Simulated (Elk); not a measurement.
# MnB: which magnetic order is lowest

Wanted: the moments of MnB and the energy of each order that was tried.

Program: Elk 11.2.3 (patched build). Level of theory: PBE; all-electron APW+lo, Dirac cores, scalar-relativistic bands. Results are calculated unless marked as measured.

## (1) Starting point

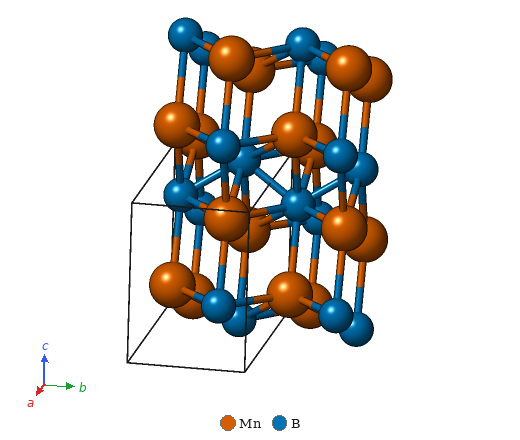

Start, viewed slightly off an axis; manganese orange, boron blue. 1×2×2 cells are drawn.

## (2) Order 1, typed as ferro ++++

The parallel start comes first: it fits the smallest cell, keeps the most symmetry and shows whether parallel moments form.

Moments are seeded by fields in the spheres (the last three columns under atoms), set against the wanted direction and reduced each loop.

Input file elk.in:

```
tasks
  0

xctype
  20

rgkmax
  7.0

nempty
  8

swidth
  0.001837

reducebf
  0.5

epsengy
  1e-05

maxscl
  100

lmaxi
  3

spinpol
  .true.

sppath
  './'

avec
  10.51289036145 0.00000000000 0.00000000000
  0.00000000000 5.62543121409 0.00000000000
  0.00000000000 0.00000000000 7.83715344227

atoms
  2
  'Mn.in'
  4
  0.1758800000 0.2500000000 0.1208300000   0.000000 0.000000 -0.175000
  0.3241200000 0.7500000000 0.6208300000   0.000000 0.000000 -0.175000
  0.6758800000 0.2500000000 0.3791700000   0.000000 0.000000 -0.175000
  0.8241200000 0.7500000000 0.8791700000   0.000000 0.000000 -0.175000
  'B.in'
  4
  0.0341000000 0.2500000000 0.6128000000   0.000000 0.000000 0.000000
  0.4659000000 0.7500000000 0.1128000000   0.000000 0.000000 0.000000
  0.5341000000 0.2500000000 0.8872000000   0.000000 0.000000 0.000000
  0.9659000000 0.7500000000 0.3872000000   0.000000 0.000000 0.000000

ngridk
  6 10 8
```

Started as:

```sh
OMP_NUM_THREADS=4 elk
```

Numbers of over 12 decimals in the logs are rounded to 6 here.

Output:

```text
Warning(init1): few empty states an atom for a second variation :    8.000000000
 they are its basis, with spin, DFT+U, afieldc (12 by default), in Hartree-Fock and RDMFT; 30 and more for pressures
Warning(gndstate): core states of species 2 leak from the muffin-tin :   0.1652522167E-03

--- INFO.OUT ---
┌─────────────────────────┐
│ Elk code version 11.2.3 │
└─────────────────────────┘

All units are atomic (Hartree, Bohr, etc.)

┌─────────────────────────────────────────────────┐
│ Ground-state run starting from atomic densities │
└─────────────────────────────────────────────────┘

Lattice vectors :
   10.51289036       0.000000000       0.000000000
   0.000000000       5.625431214       0.000000000
   0.000000000       0.000000000       7.837153442

Reciprocal lattice vectors :
  0.5976648753       0.000000000       0.000000000
   0.000000000       1.116925097       0.000000000
   0.000000000       0.000000000      0.8017177861

Unit cell volume      :    463.4856619
Brillouin zone volume :   0.5351842221

Muffin-tin inner radius fraction :   0.1000000000E-01

Nuclei treated as point charges

Species : 1 (Mn)
 parameters loaded from : Mn.in
 name : manganese
 nuclear charge    :   -25.00000000
 electronic charge :    25.00000000
 atomic mass :    100145.9370
 muffin-tin radius :    2.400000000
 number of radial points in muffin-tin :    993
 inner part over the whole radius :   0.9953723401E-02
 number on inner part of muffin-tin    :    700
 approximate nuclear radius :   0.7074591925E-04
 number of mesh points to nuclear radius :    330
 atomic positions (lattice), magnetic fields (Cartesian) :
  1 :   0.17588000  0.25000000  0.12083000    0.00000000  0.00000000 -0.17500000
  2 :   0.32412000 -0.25000000 -0.37917000    0.00000000  0.00000000 -0.17500000
  3 :  -0.32412000  0.25000000  0.37917000    0.00000000  0.00000000 -0.17500000
  4 :  -0.17588000 -0.25000000 -0.12083000    0.00000000  0.00000000 -0.17500000

Species : 2 (B)
 parameters loaded from : B.in
 name : boron
 nuclear charge    :   -5.000000000
 electronic charge :    5.000000000
 atomic mass :    19707.24742
 muffin-tin radius :    1.674372732
 number of radial points in muffin-tin :    593
 inner part over the whole radius :   0.9943139500E-02
 number on inner part of muffin-tin    :    404
 approximate nuclear radius :   0.4534157419E-04
 number of mesh points to nuclear radius :    162
 atomic positions (lattice), magnetic fields (Cartesian) :
  1 :   0.03410000  0.25000000 -0.38720000    0.00000000  0.00000000  0.00000000
  2 :   0.46590000 -0.25000000  0.11280000    0.00000000  0.00000000  0.00000000
  3 :  -0.46590000  0.25000000 -0.11280000    0.00000000  0.00000000  0.00000000
  4 :  -0.03410000 -0.25000000  0.38720000    0.00000000  0.00000000  0.00000000

Total number of atoms per unit cell :    8
Total muffin-tin volume :    310.2744845
 ratio of muffin-tin to unit cell volume :   0.6694370721

Spin treatment :
 spin-polarised
 global magnetic field (Cartesian) :    0.000000000       0.000000000       0.000000000
 collinear magnetisation in z-direction

Number of Bravais lattice symmetries :    8
Number of crystal symmetries         :    8
Crystal has inversion symmetry
Real symmetric eigensolver will be used

k-point grid :      6    10     8
k-point offset :    0.000000000       0.000000000       0.000000000
k-point set is reduced with full crystal symmetry group
Total number of k-points :      120

Muffin-tin radius times maximum |G+k| :    7.000000000
 using average radius
Maximum |G+k| for APW functions       :    3.436111745
Maximum (1/2)|G+k|²                   :    5.903431962
Maximum |G| for potential and density :    12.00000000
Constant for pseudocharge density :    7
 order of it for each species :   14  14
 order of it for pair densities of each species (exact exchange by exxq0 0: 14) :   14   5
Radial integration step length :    1

G-vector grid sizes :     42    24    30
Number of G-vectors :    13501

Maximum angular momentum used for
 APW functions            :    8
 outer part of muffin-tin :    6
 inner part of muffin-tin :    3

Total nuclear charge    :   -120.0000000
Total core charge       :    48.00000000
Total valence charge    :    72.00000000
Total excess charge     :    0.000000000
Total electronic charge :    120.0000000

Effective Wigner radius, rₛ :   0.9733196309

Number of empty states         :     64
Total number of valence states :    202
Total number of core states    :     48

Third-order local-orbitals added for an l without core states : T
Total number of local-orbitals :    120

Exchange-correlation functional :     20     0     0
 Perdew-Burke-Ernzerhof, Phys. Rev. Lett. 77, 3865 (1996)
 gradient requirement :    1
 generalised gradient approximation (GGA)

Smearing type :    3
 Fermi-Dirac
Smearing width :   0.1837000000E-02
Effective electronic temperature (K) :    580.0787206

Mixing type :    3
 Broyden mixing, J. Phys. A: Math. Gen. 17, L317 (1984)

Kohn-Sham potential initialised from atomic data

┌──────────────────────────────┐
│ Self-consistent loop started │
└──────────────────────────────┘

┌─────────────────┐
│ Loop number : 1 │
└─────────────────┘

Energies :
 Fermi                       :     0.306829
 sum of occupied eigenvalues :     -2739.3999906676
 electron kinetic            :      4774.2973816499
 core electron kinetic       :      4303.2500020929
 Coulomb                     :     -9284.9762294436
 Coulomb potential           :     -7243.4276068414
 nuclear-nuclear             :     -842.01913861181
 electron-nuclear            :     -9672.8108122857
 Hartree                     :      1229.8537214539
 Madelung                    :     -5663.2624260228
 xc potential                :     -269.88571268931
 xc effective B-field        :    -0.334451
 external B-field            :      0.000000
 exchange                    :     -218.87661787800
 correlation                 :     -5.348127
 electron entropic           :    -0.10884607580245E-02
 total energy                :     -4734.9046810783
 (external B-field energy excluded from total)

Density of states at Fermi energy :    92.37716880
 (states/Hartree/unit cell)

Estimated indirect band gap :   0.3971997049E-03
 from k-point 5 to k-point 82
Estimated direct band gap   :   0.9687714141E-03
 at k-point 6

Charges :
 core                        :    48.00000000
 valence                     :    72.00000000
 interstitial                :    8.362966171
 muffin-tins (core leakage)
  species : 1 (Mn)
   atom 1                    :    23.81501653     ( -0.2246771977E-06)
   atom 2                    :    23.81501653     ( -0.2246771977E-06)
[...]
exchange                    :     -218.94877811524
 correlation                 :     -5.348586
 electron entropic           :    -0.10453954972405E-02
 total energy                :     -4741.9458510285
 (external B-field energy excluded from total)

Density of states at Fermi energy :    88.35431075
 (states/Hartree/unit cell)

Estimated indirect band gap :   0.7784385772E-03
 from k-point 50 to k-point 54
Estimated direct band gap   :   0.1419200764E-02
 at k-point 6

Charges :
 core                        :    48.00000000
 valence                     :    72.00000000
 interstitial                :    8.335112580
 muffin-tins (core leakage)
  species : 1 (Mn)
   atom 1                    :    23.83542030     ( -0.2246774393E-06)
   atom 2                    :    23.83542030     ( -0.2246774393E-06)
   atom 3                    :    23.83542030     ( -0.2246774393E-06)
   atom 4                    :    23.83542030     ( -0.2246774393E-06)
  species : 2 (B)
   atom 1                    :    4.080801554     (  0.1657051364E-03)
   atom 2                    :    4.080801554     (  0.1657051364E-03)
   atom 3                    :    4.080801554     (  0.1657051364E-03)
   atom 4                    :    4.080801554     (  0.1657051364E-03)
 total in muffin-tins        :    111.6648874
 total calculated charge     :    119.9987891
 total charge                :    120.0000000
 error                       :   0.1210895692E-02

Moments :
 interstitial                :  -0.7470318120E-03
 muffin-tins
  species : 1 (Mn)
   atom 1                    :    2.065351286
   atom 2                    :    2.065351286
   atom 3                    :    2.065351286
   atom 4                    :    2.065351286
  species : 2 (B)
   atom 1                    :  -0.6637342225E-01
   atom 2                    :  -0.6637342225E-01
   atom 3                    :  -0.6637342225E-01
   atom 4                    :  -0.6637342225E-01
 total in muffin-tins        :    7.995911454
 total moment                :    7.995164422

RMS change in Kohn-Sham potential (target) :    5.619112788     (  0.1000000000E-05)
Absolute change in total energy (target)   :    7.041169950     (  0.1000000000E-04)

[... loops 3 to 18 left out ...]

┌──────────────────┐
│ Loop number : 19 │
└──────────────────┘

Energies :
 Fermi                       :     0.385327
 sum of occupied eigenvalues :     -2730.4104602737
 electron kinetic            :      4791.3297903167
 core electron kinetic       :      4302.9915077395
 Coulomb                     :     -9299.7894653715
 Coulomb potential           :     -7229.0928605650
 nuclear-nuclear             :     -842.01913861181
 electron-nuclear            :     -9717.0897300852
 Hartree                     :      1259.3194033255
 Madelung                    :     -5685.2430350889
 xc potential                :     -292.32539475278
 xc effective B-field        :    -0.321994
 external B-field            :      0.000000
 exchange                    :     -220.34329224069
 correlation                 :     -5.365532
 electron entropic           :    -0.11141178409996E-02
 total energy                :     -4734.1696132611
 (external B-field energy excluded from total)

Density of states at Fermi energy :    98.00077346
 (states/Hartree/unit cell)

Estimated indirect band gap :   0.3246832265E-03
 from k-point 49 to k-point 109
Estimated direct band gap   :   0.2027517725E-02
 at k-point 54

Charges :
 core                        :    48.00000000
 valence                     :    72.00000000
 interstitial                :    7.771406128
 muffin-tins (core leakage)
  species : 1 (Mn)
   atom 1                    :    24.29133974     ( -0.2246776489E-06)
   atom 2                    :    24.29133974     ( -0.2246776489E-06)
   atom 3                    :    24.29133974     ( -0.2246776489E-06)
   atom 4                    :    24.29133974     ( -0.2246776489E-06)
  species : 2 (B)
   atom 1                    :    3.765808728     (  0.1652522212E-03)
   atom 2                    :    3.765808728     (  0.1652522212E-03)
   atom 3                    :    3.765808728     (  0.1652522212E-03)
   atom 4                    :    3.765808728     (  0.1652522212E-03)
 total in muffin-tins        :    112.2285939
 total calculated charge     :    119.9986236
 total charge                :    120.0000000
 error                       :   0.1376366693E-02

Moments :
 interstitial                :  -0.8165521617E-01
 muffin-tins
  species : 1 (Mn)
   atom 1                    :    2.002296302
   atom 2                    :    2.002296302
   atom 3                    :    2.002296302
   atom 4                    :    2.002296302
  species : 2 (B)
   atom 1                    :  -0.7805249627E-01
   atom 2                    :  -0.7805249627E-01
   atom 3                    :  -0.7805249627E-01
   atom 4                    :  -0.7805249627E-01
 total in muffin-tins        :    7.696975224
 total moment                :    7.615320007

RMS change in Kohn-Sham potential (target) :   0.6019019959E-06 (  0.1000000000E-05)
Absolute change in total energy (target)   :   0.4025670933E-05 (  0.1000000000E-04)

Convergence targets achieved

┌──────────────────┐
│ Loop number : 20 │
└──────────────────┘

Energies :
 Fermi                       :     0.385327
 sum of occupied eigenvalues :     -2730.4104394989
 electron kinetic            :      4791.3297847162
 core electron kinetic       :      4302.9915201250
 Coulomb                     :     -9299.7894368803
 Coulomb potential           :     -7229.0928719886
 nuclear-nuclear             :     -842.01913861181
 electron-nuclear            :     -9717.0896614010
 Hartree                     :      1259.3193631326
 Madelung                    :     -5685.2430008860
 xc potential                :     -292.32535607830
 xc effective B-field        :    -0.321996
 external B-field            :      0.000000
 exchange                    :     -220.34329114138
 correlation                 :     -5.365532
 electron entropic           :    -0.11140982534268E-02
 total energy                :     -4734.1695891118
 (external B-field energy excluded from total)

Density of states at Fermi energy :    97.99879422
 (states/Hartree/unit cell)

Estimated indirect band gap :   0.3246253387E-03
 from k-point 49 to k-point 109
Estimated direct band gap   :   0.2027966339E-02
 at k-point 54

Charges :
 core                        :    48.00000000
 valence                     :    72.00000000
 interstitial                :    7.771406982
 muffin-tins (core leakage)
  species : 1 (Mn)
   atom 1                    :    24.29133915     ( -0.2246776685E-06)
   atom 2                    :    24.29133915     ( -0.2246776685E-06)
   atom 3                    :    24.29133915     ( -0.2246776685E-06)
   atom 4                    :    24.29133915     ( -0.2246776685E-06)
  species : 2 (B)
   atom 1                    :    3.765809101     (  0.1652522167E-03)
   atom 2                    :    3.765809101     (  0.1652522167E-03)
   atom 3                    :    3.765809101     (  0.1652522167E-03)
   atom 4                    :    3.765809101     (  0.1652522167E-03)
 total in muffin-tins        :    112.2285930
 total calculated charge     :    119.9986236
 total charge                :    120.0000000
 error                       :   0.1376364565E-02

Moments :
 interstitial                :  -0.8165716747E-01
 muffin-tins
  species : 1 (Mn)
   atom 1                    :    2.002303209
   atom 2                    :    2.002303209
   atom 3                    :    2.002303209
   atom 4                    :    2.002303209
  species : 2 (B)
   atom 1                    :  -0.7805322288E-01
   atom 2                    :  -0.7805322288E-01
   atom 3                    :  -0.7805322288E-01
   atom 4                    :  -0.7805322288E-01
 total in muffin-tins        :    7.696999944
 total moment                :    7.615342776

┌──────────────────────────────┐
│ Self-consistent loop stopped │
└──────────────────────────────┘

Warning : core states of species 2 leak from the muffin-tin :   0.1652522167E-03

Wrote STATE.OUT
```

Run time: 19 min. Hardware: 4 threads of Arm Neoverse V2, shared host; peak memory 0.66 GiB.

Spin moment in the muffin-tin sphere by atom:

```tsv
atom	spin moment in the muffin-tin sphere (μB)
Mn1	2.00
Mn2	2.00
Mn3	2.00
Mn4	2.00
B5	-0.08
B6	-0.08
B7	-0.08
B8	-0.08
```

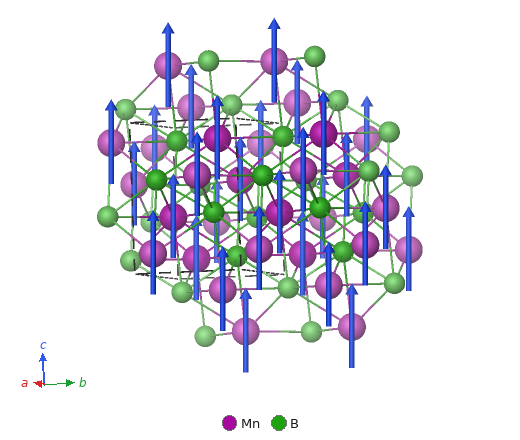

Spin moment in the muffin-tin sphere as arrows, the longest 2.00 μB. Up and down stand for the sign. Arrows give size and sign along the axis of quantisation, drawn up and down the page. 1×2×1 cells are drawn. Some periodic images of atoms are drawn too.

Numbers from this step:

| Property | Result |
| --- | --- |
| density of states at the Fermi level | 3.601 states/eV/cell |
| moment between the spheres | -0.08166 μB |
| magnetization | 7.615 μB |
| final state | ferromagnetic |

After 20 cycles the largest moment stands at 2.00 μB.

(Continued in part 2 of 2.)

[Logs and program files are shortened in this print: banners, set-up blocks, solver, clock and traceback lines can be left out without a mark of their own.]

[Logs are printed without paths, hosts, clocks, repeated set-up lines and the standing remarks that a program may print on its own settings, such as how far it seeks lower states.]

[Hosts, paths, dates, database ids (printed as entryN), source tags and the programs' standing remarks are cut or masked in the printed files.]

[Where a cell is said to come from a database of computed structures, the database is the Materials Project.]
